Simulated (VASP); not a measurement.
# Cu2O (Cuprite): structure and properties in VASP, part 4 of 7

What structure and properties does PBEsol give Cu2O (Cuprite), and how near are they to the measured ones? The start is a cell from a database of measured crystal structures.

VASP 6.6.1, plane waves and PAW; the level of theory is named at each step.

So far, least gap on mesh and path (eV): step 5 (bands along the symmetry lines (PBEsol)) 0.549. The relaxed cell has a = 4.233 Å (conventional setting).

### 7. Zone-centre phonons (PBEsol)

Level of this step: PBEsol; plane waves and PAW (Cu, O) (VASP).

Zone-centre modes test whether the atoms sit at a minimum within this cell. IBRION = 8 takes the force constants from linear response, which needs tightly converged orbitals.

INCAR

```
SYSTEM = Cu2O
PREC = Accurate
ENCUT = 520
EDIFF = 1E-08
NELM = 100
ISMEAR = 0
SIGMA = 0.05
LREAL = .FALSE.
ALGO = Normal
GGA = PS
NBANDS = 34
LASPH = .TRUE.
LORBIT = 11
LWAVE = .FALSE.
LCHARG = .FALSE.
KPAR = 4
IBRION = 8
ISIF = 2
```

POSCAR

```
Cu2O
1.0
    4.2328119204      0.0000000000      0.0000000000
    0.0000000000      4.2328119204      0.0000000000
    0.0000000000      0.0000000000      4.2328119204
Cu O
4 2
Direct
    0.2500000000      0.2500000000      0.2500000000
    0.2500000000      0.7500000000      0.7500000000
    0.7500000000      0.7500000000      0.2500000000
    0.7500000000      0.2500000000      0.7500000000
    0.0000000000      0.0000000000      0.0000000000
    0.5000000000      0.5000000000      0.5000000000
```

KPOINTS

```
Automatic mesh
0
Gamma
5 5 5
0 0 0
```

Potentials, in the order of the species: Cu and O (PBE family, release 64).

Run with:

```
> mpirun -np 4 vasp_std
```

What it wrote:

```text
[... set-up lines as in an earlier step ...]
 entering main loop
       N       E                     dE             d eps       ncg     rms          rms(c)
[... 13 cycles as in an earlier step ...]
DAV:  14    -0.299633283778E+02    0.32307E-05   -0.21332E-05   958   0.997E-02    0.453E-03
DAV:  15    -0.299633281442E+02    0.23361E-06   -0.11413E-06  1016   0.160E-02    0.231E-03
DAV:  16    -0.299633281194E+02    0.24862E-07   -0.45369E-07   956   0.499E-03    0.236E-04
DAV:  17    -0.299633281275E+02   -0.81645E-08   -0.36943E-08   618   0.180E-03
   1 F= -.29963328E+02 E0= -.29963328E+02  d E =-.382160E-11
 Linear response reoptimize wavefunctions to high precision
DAV:   1    -0.299633281442E+02   -0.16692E-07   -0.20744E-09   432   0.574E-04
DAV:   2    -0.299633281445E+02   -0.25830E-09   -0.18098E-09   416   0.427E-04
DAV:   3    -0.299633281443E+02    0.13733E-09   -0.58795E-10   400   0.215E-04
 Linear response DOF=           2
 Linear response progress:
  Degree of freedom:   1/  2
       N       E                     dE             d eps       ncg     rms          rms(c)
RMM:   1    -0.249223615870E+00   -0.24922E+00   -0.31335E-01  4120   0.665E+00
RMM:   2    -0.243189095686E+00    0.60345E-02   -0.12502E-02  3366   0.130E+00    0.159E-01
RMM:   3    -0.243626577184E+00   -0.43748E-03   -0.30798E-03  3988   0.361E-01    0.999E-02
RMM:   4    -0.243961881419E+00   -0.33530E-03   -0.40264E-04  3989   0.139E-01    0.139E-02
RMM:   5    -0.243929643744E+00    0.32238E-04   -0.29923E-05  4073   0.310E-02    0.691E-03
RMM:   6    -0.243932100336E+00   -0.24566E-05   -0.16590E-06  3664   0.935E-03    0.377E-03
RMM:   7    -0.243933853132E+00   -0.17528E-05    0.15309E-07  3439   0.962E-03    0.211E-03
RMM:   8    -0.243932936668E+00    0.91646E-06   -0.43034E-07  3461   0.592E-03    0.464E-04
RMM:   9    -0.243928795911E+00    0.41408E-05    0.73933E-09  4236   0.221E-03    0.249E-04
RMM:  10    -0.243927500544E+00    0.12954E-05    0.14367E-07  3862   0.775E-04    0.139E-04
RMM:  11    -0.243926570727E+00    0.92982E-06    0.16152E-07  4175   0.474E-04    0.546E-05
RMM:  12    -0.243926570784E+00   -0.56824E-10    0.15197E-07  3876   0.437E-04    0.346E-05
RMM:  13    -0.243926443539E+00    0.12724E-06    0.11989E-07  4600   0.399E-04    0.653E-06
RMM:  14    -0.243926438563E+00    0.49762E-08    0.50033E-08  4477   0.365E-04    0.417E-06
 first order change of Fermi-energy  -0.11239E-03
 force on displaced ion       1 direction 1 : -10.079  -8.391  -8.391
 Linear response progress:
  Degree of freedom:   2/  2
       N       E                     dE             d eps       ncg     rms          rms(c)
RMM:   1    -0.374378661537E+00   -0.37438E+00    0.42937E-01  3908   0.494E+00
RMM:   2    -0.361980119787E+00    0.12399E-01   -0.23216E-02  2117   0.182E+00    0.143E-01
RMM:   3    -0.364124463942E+00   -0.21443E-02   -0.91312E-03  2594   0.606E-01    0.745E-02
RMM:   4    -0.364609038198E+00   -0.48457E-03   -0.99122E-04  2283   0.334E-01    0.828E-02
RMM:   5    -0.365284219313E+00   -0.67518E-03   -0.35548E-04  2290   0.189E-01    0.171E-02
RMM:   6    -0.365353700697E+00   -0.69481E-04   -0.18961E-04  2950   0.689E-02    0.802E-03
RMM:   7    -0.365322486299E+00    0.31214E-04   -0.68660E-06  2741   0.156E-02    0.678E-03
RMM:   8    -0.365310090260E+00    0.12396E-04   -0.17776E-06  2858   0.865E-03    0.141E-03
RMM:   9    -0.365295613128E+00    0.14477E-04   -0.77779E-07  2897   0.366E-03    0.468E-04
RMM:  10    -0.365292039663E+00    0.35735E-05   -0.18162E-07  2972   0.171E-03    0.282E-04
RMM:  11    -0.365290806184E+00    0.12335E-05   -0.14327E-07  2592   0.105E-03    0.144E-04
RMM:  12    -0.365290708121E+00    0.98063E-07    0.46939E-08  2787   0.820E-04    0.539E-05
RMM:  13    -0.365290797023E+00   -0.88902E-07   -0.17388E-08  3141   0.762E-04    0.173E-05
RMM:  14    -0.365290787530E+00    0.94929E-08    0.93431E-08  3174   0.699E-04    0.163E-05
 first order change of Fermi-energy   0.28828E-04
 force on displaced ion       5 direction 1 : -17.987  -0.000   0.000
 Linear response finished
```

Run time: 43 s. Hardware: 4 MPI ranks of Intel Xeon 6975P-C (Granite Rapids), shared host; peak memory 1.3 GiB; 2.7 min of CPU time.

OUTCAR, selected parts (step 7):

```text
   NELECT =      56.0000    total number of electrons

  Total       -0.0207510     -0.0207510     -0.0207510     -0.0000000     -0.0000000      0.0000000
  in kB       -0.4383929     -0.4383929     -0.4383929     -0.0000000     -0.0000000      0.0000000
  external PRESSURE =      -0.4383929 kB  Pullay stress =       0.0000000 kB

 POSITION                                       TOTAL-FORCE (eV/Angst)
 -----------------------------------------------------------------------------------
      1.05820      1.05820      1.05820         0.000000     -0.000000      0.000000
      1.05820      3.17461      3.17461         0.000000     -0.000000     -0.000000
      3.17461      3.17461      1.05820        -0.000000      0.000000     -0.000000
      3.17461      1.05820      3.17461         0.000000     -0.000000     -0.000000
      0.00000      0.00000      0.00000         0.000000      0.000000      0.000000
      2.11641      2.11641      2.11641         0.000000      0.000000      0.000000
 -----------------------------------------------------------------------------------
    total drift:                               -0.000000      0.000000      0.000000

 Eigenvectors and eigenvalues of the dynamical matrix
 ----------------------------------------------------

   1 f  =   19.568040 THz   122.949621 2PiTHz  652.719552 cm-1    80.926874 meV
             X         Y         Z           dx          dy          dz
      1.058203  1.058203  1.058203     0.096733    0.124870    0.101644
      1.058203  3.174609  3.174609    -0.161054    0.179370    0.156144
      3.174609  3.174609  1.058203     0.096733    0.124870   -0.101644
      3.174609  1.058203  3.174609    -0.161054    0.179370   -0.156144
      0.000000  0.000000  0.000000     0.127879   -0.604874   -0.000000
      2.116406  2.116406  2.116406     0.127879   -0.604874   -0.000000

   2 f  =   19.568040 THz   122.949621 2PiTHz  652.719552 cm-1    80.926874 meV
             X         Y         Z           dx          dy          dz
      1.058203  1.058203  1.058203    -0.131743   -0.131743   -0.155483
      1.058203  3.174609  3.174609     0.131743   -0.131743   -0.155483
      3.174609  3.174609  1.058203     0.131743    0.131743   -0.155483
      3.174609  1.058203  3.174609    -0.131743    0.131743   -0.155483
      0.000000  0.000000  0.000000     0.000000   -0.000000    0.618244
      2.116406  2.116406  2.116406     0.000000   -0.000000    0.618244

   3 f  =   19.568040 THz   122.949621 2PiTHz  652.719552 cm-1    80.926874 meV
             X         Y         Z           dx          dy          dz
      1.058203  1.058203  1.058203    -0.179370   -0.161054   -0.156144
      1.058203  3.174609  3.174609    -0.124870    0.096733    0.101644
      3.174609  3.174609  1.058203    -0.179370   -0.161054    0.156144
      3.174609  1.058203  3.174609    -0.124870    0.096733   -0.101644
      0.000000  0.000000  0.000000     0.604874    0.127879    0.000000
      2.116406  2.116406  2.116406     0.604874    0.127879    0.000000

   4 f  =   15.951385 THz   100.225507 2PiTHz  532.080927 cm-1    65.969598 meV
             X         Y         Z           dx          dy          dz
      1.058203  1.058203  1.058203     0.000000    0.000000    0.000000
      1.058203  3.174609  3.174609    -0.000000    0.000000    0.000000
      3.174609  3.174609  1.058203    -0.000000   -0.000000   -0.000000
      3.174609  1.058203  3.174609     0.000000   -0.000000    0.000000
      0.000000  0.000000  0.000000     0.049322   -0.053393   -0.703361
      2.116406  2.116406  2.116406    -0.049322    0.053393    0.703361

   5 f  =   15.951385 THz   100.225507 2PiTHz  532.080927 cm-1    65.969598 meV
             X         Y         Z           dx          dy          dz
      1.058203  1.058203  1.058203    -0.000000   -0.000000   -0.000000
      1.058203  3.174609  3.174609     0.000000   -0.000000   -0.000000
      3.174609  3.174609  1.058203    -0.000000   -0.000000    0.000000
[...]
1.058203  3.174609  3.174609    -0.288675    0.288675    0.288675
      3.174609  3.174609  1.058203     0.288675    0.288675   -0.288675
      3.174609  1.058203  3.174609     0.288675   -0.288675    0.288675
      0.000000  0.000000  0.000000    -0.000000    0.000000   -0.000000
      2.116406  2.116406  2.116406     0.000000    0.000000    0.000000

   8 f  =    4.374560 THz    27.486173 2PiTHz  145.919626 cm-1    18.091720 meV
             X         Y         Z           dx          dy          dz
      1.058203  1.058203  1.058203     0.421265    0.128387    0.316206
      1.058203  3.174609  3.174609    -0.440856    0.029477    0.217296
      3.174609  3.174609  1.058203     0.146973   -0.145905   -0.370533
      3.174609  1.058203  3.174609    -0.166564   -0.244815   -0.271624
      0.000000  0.000000  0.000000     0.037227    0.221243    0.103236
      2.116406  2.116406  2.116406     0.037227    0.221243    0.103236

   9 f  =    4.374560 THz    27.486173 2PiTHz  145.919626 cm-1    18.091720 meV
             X         Y         Z           dx          dy          dz
      1.058203  1.058203  1.058203     0.167045   -0.216068   -0.325598
      1.058203  3.174609  3.174609    -0.043073    0.409849    0.300319
      3.174609  3.174609  1.058203    -0.029436   -0.412549    0.286682
      3.174609  1.058203  3.174609     0.153409    0.213367   -0.339235
      0.000000  0.000000  0.000000    -0.235578    0.005132    0.073950
      2.116406  2.116406  2.116406    -0.235578    0.005132    0.073950

  10 f  =    4.374560 THz    27.486173 2PiTHz  145.919626 cm-1    18.091720 meV
             X         Y         Z           dx          dy          dz
      1.058203  1.058203  1.058203    -0.118892   -0.395393    0.116206
      1.058203  3.174609  3.174609     0.152626   -0.225076    0.286523
      3.174609  3.174609  1.058203     0.443888    0.167387   -0.004739
      3.174609  1.058203  3.174609    -0.410154    0.337704   -0.175055
      0.000000  0.000000  0.000000    -0.064103    0.109623   -0.211815
      2.116406  2.116406  2.116406    -0.064103    0.109623   -0.211815

  11 f  =    2.562696 THz    16.101895 2PiTHz   85.482343 cm-1    10.598455 meV
             X         Y         Z           dx          dy          dz
      1.058203  1.058203  1.058203    -0.408199    0.209587    0.198613
      1.058203  3.174609  3.174609    -0.408199   -0.209587   -0.198613
      3.174609  3.174609  1.058203     0.408199   -0.209587    0.198613
      3.174609  1.058203  3.174609     0.408199    0.209587   -0.198613
      0.000000  0.000000  0.000000    -0.000000    0.000000   -0.000000
      2.116406  2.116406  2.116406    -0.000000    0.000000   -0.000000

  12 f  =    2.562696 THz    16.101895 2PiTHz   85.482343 cm-1    10.598455 meV
             X         Y         Z           dx          dy          dz
      1.058203  1.058203  1.058203    -0.006336   -0.350343    0.356679
      1.058203  3.174609  3.174609    -0.006336    0.350343   -0.356679
      3.174609  3.174609  1.058203     0.006336    0.350343    0.356679
      3.174609  1.058203  3.174609     0.006336   -0.350343   -0.356679
      0.000000  0.000000  0.000000    -0.000000    0.000000   -0.000000
      2.116406  2.116406  2.116406    -0.000000    0.000000   -0.000000

  13 f  =    2.114616 THz    13.286523 2PiTHz   70.535993 cm-1     8.745345 meV
             X         Y         Z           dx          dy          dz
      1.058203  1.058203  1.058203     0.313671    0.162962   -0.476633
      1.058203  3.174609  3.174609    -0.313671   -0.364263    0.050592
      3.174609  3.174609  1.058203     0.112370    0.364263    0.476633
      3.174609  1.058203  3.174609    -0.112370   -0.162962   -0.050592
      0.000000  0.000000  0.000000     0.000000    0.000000   -0.000000
      2.116406  2.116406  2.116406     0.000000    0.000000   -0.000000
    [... 43 further lines ...]
      0.000000  0.000000  0.000000     0.195954   -0.135212    0.010106
      2.116406  2.116406  2.116406     0.195954   -0.135212    0.010106

 ELASTIC MODULI CONTR FROM IONIC RELAXATION (kBar)
 Direction    XX          YY          ZZ          XY          YZ          ZX
 --------------------------------------------------------------------------------
 XX          -0.0000      0.0000      0.0000      0.0000      0.0000      0.0000
 YY           0.0000     -0.0000      0.0000      0.0000      0.0000      0.0000
 ZZ           0.0000      0.0000     -0.0000      0.0000      0.0000     -0.0000
 XY           0.0000      0.0000      0.0000   -692.6783     -0.0000      0.0000
 YZ           0.0000      0.0000      0.0000     -0.0000   -692.6783     -0.0000
 ZX           0.0000      0.0000      0.0000      0.0000     -0.0000   -692.6783
 --------------------------------------------------------------------------------

[... 9 parts as in an earlier step ...]

[... 2 further parts left out ...]
```

Energies printed during the response cycles are not total energies of the cell.

Numbers from this step:

| Property | Result |
| --- | --- |
| bands | 34 |
| irreducible k-points | 10 |
| pressure of the cell | -0.04384 GPa |
| largest force of the cell | 0 eV/Å |
| Fermi energy | 5.045 eV |

Transverse limit, no LO-TO splitting. The modes at Γ (shares of kinetic energy by element, %):

| mode | frequency (cm⁻¹) | symmetry | Cu % | O % |
| --- | --- | --- | --- | --- |
| 1 | -0.9 | acoustic | 89 | 11 |
| 2 | -0.9 | acoustic | 89 | 11 |
| 3 | -0.9 | acoustic | 89 | 11 |
| 4 | 70.5 | T2u | 100 | 0 |
| 5 | 70.5 | T2u | 100 | 0 |
| 6 | 70.5 | T2u | 100 | 0 |
| 7 | 85.5 | Eu | 100 | 0 |
| 8 | 85.5 | Eu | 100 | 0 |
| 9 | 145.9 | T1u | 88 | 12 |
| 10 | 145.9 | T1u | 88 | 12 |
| 11 | 145.9 | T1u | 88 | 12 |
| 12 | 361.8 | A2u | 100 | 0 |
| 13 | 532.1 | T2g | 0 | 100 |
| 14 | 532.1 | T2g | 0 | 100 |
| 15 | 532.1 | T2g | 0 | 100 |
| 16 | 652.7 | T1u | 24 | 76 |
| 17 | 652.7 | T1u | 24 | 76 |
| 18 | 652.7 | T1u | 24 | 76 |

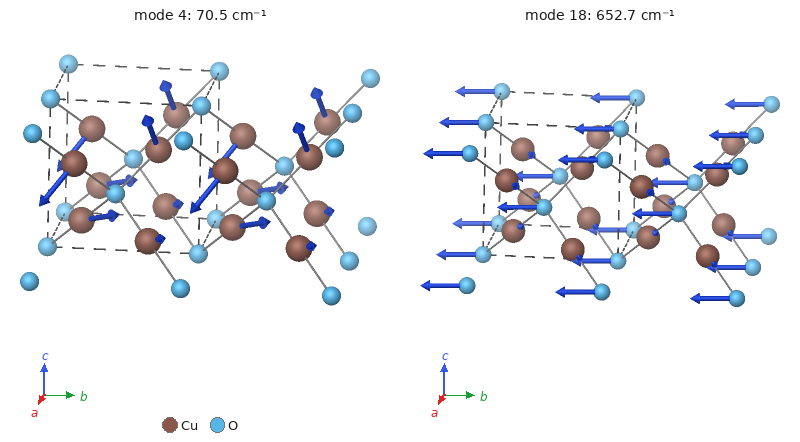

Displacement patterns of modes 4 and 18 at Γ; arrows are exaggerated. Bonds to atoms that aren't drawn are left out. 2×2×1 cells are drawn. Some periodic images of atoms are drawn too.

The three acoustic modes lie within 0.9 cm⁻¹ of zero, and all others are real. By the characters of their eigenvectors the optical modes sort into (cm⁻¹) Raman active: T2g 532; infrared active: T1u 146, T1u 653; silent: T2u 71, Eu 85, A2u 362. With a centre of inversion no mode is active in both.

(Continued in part 5 of 7.)

[Lines on the potential files, build, host, timing and source positions are cut from VASP's logs without a mark.]

[Logs are printed without paths, hosts, clocks, repeated set-up lines and the standing remarks that a program may print on its own settings, such as how far it seeks lower states.]

[Hosts, paths, dates, database ids (printed as entryN), source tags and the programs' standing remarks are cut or masked in the printed files.]

[A measured line is paired with the nearest computed mode of its activity, which favours agreement.]

[In band tables of VASP the shares of atoms and orbitals are scaled to a sum of 1 inside the atoms' spheres.]
